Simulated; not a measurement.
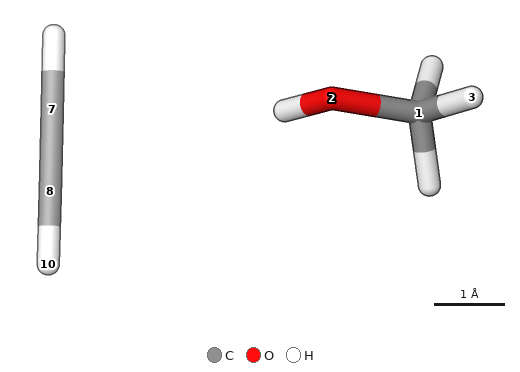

Fig. 1: The structure (stick view, seen at a tilt; atoms are numbered from 1 in the order of the input).

**Single-point calculation of C₃H₆O**

The run: single-point calculation of C₃H₆O, SMILES CO.C#C. Method and program: RKS r2SCAN-D4/def2-TZVPPD.

The geometry: rigid move from PBE0-D4/def2-TZVP.

**The program's output**
```
Functional definition: r2SCAN
  name "r2SCAN"
  cite "Furness, Kaplan, Ning, Perdew & Sun, J. Phys. Chem. Lett. 11, 8208 (2020) doi:10.1021/acs.jpclett.0c02405"
  cite "Furness, Kaplan, Ning, Perdew & Sun, J. Phys. Chem. Lett. 11, 9248 (2020) doi:10.1021/acs.jpclett.0c03077"
  parent r2scan
  parameter k0 = 0.174
  parameter k1 = 0.065
  parameter a1 = 4.9479
  exchange = r2scan_x(k0 = k0, k1 = k1, a1 = a1)
  correlation = r2scan_c
1060 factors; their error is unknown
mean field evaluation 1: about -5241.3428 eV, gradient 7.1e1 eV
mean field evaluation 2: about -5230.5787 eV, gradient 1.0e2 eV
mean field evaluation 4: about -5252.1818 eV, gradient 5.2e0 eV
mean field evaluation 8: about -5252.2421 eV, gradient 2.5e-1 eV
mean field evaluation 16: about -5252.2052 eV, gradient 5.5e-4 eV
mean field -5252.20516840 eV, -193.0149798661 hartree, gradient 6.4e-5 eV, S^2 0.000000; 0 other end points of the search recorded, 0 dependent functions left out
reference -5252.20518591 eV, -193.0149805097 hartree; 16, 16 occupied and 237, 237 virtual orbitals, 1060 factors
Total energy: -5252.22456741 eV, -193.0156927665 hartree
```

This output came from the following input.

**The input**
```yaml
crystal:
  periodic: [false, false, false]
  atoms:
    - {symbol: C, position_ang: [-0.194633, -0.213440, -1.693299]}
    - {symbol: O, position_ang: [0.731336, 0.618442, -1.039063]}
    - {symbol: H, position_ang: [-0.078481, -0.050215, -2.765783]}
    - {symbol: H, position_ang: [-1.232835, 0.020701, -1.424250]}
    - {symbol: H, position_ang: [-0.018623, -1.278048, -1.491014]}
    - {symbol: H, position_ang: [0.628361, 0.494381, -0.089622]}
    - {symbol: C, position_ang: [-0.273859, 0.693372, 4.479964]}
    - {symbol: C, position_ang: [0.447354, -0.261773, 4.532241]}
    - {symbol: H, position_ang: [-0.913217, 1.544601, 4.434607]}
    - {symbol: H, position_ang: [1.089203, -1.110577, 4.585639]}
basis:
  gaussian: {orbitals: "def2-TZVPPD.json"}
hamiltonian: {xc: r2scan, dispersion: d4}
```

Run as:
```bash
dft run in.yaml --threads 4 --pin off --events-out ev --progress --plain --max-ram 9574MiB
```

**Key numbers**

```json
{"quantity": "outcome", "value": "converged"}
{"quantity": "total energy", "value": "−5252.2246 eV"}
{"quantity": "mean-field energy", "value": "−5252.2052 eV"}
{"quantity": "dispersion energy", "value": "−0.0194 eV"}
{"quantity": "SCF solution under orbital rotations", "value": "stable"}
{"quantity": "hardware", "value": "4 threads of Arm Neoverse V1, 23 GiB of memory available, shared host"}
{"quantity": "wall time", "value": "2.9 s (CPU time 10 s)"}
{"quantity": "peak memory", "value": "0.5 GiB"}
```
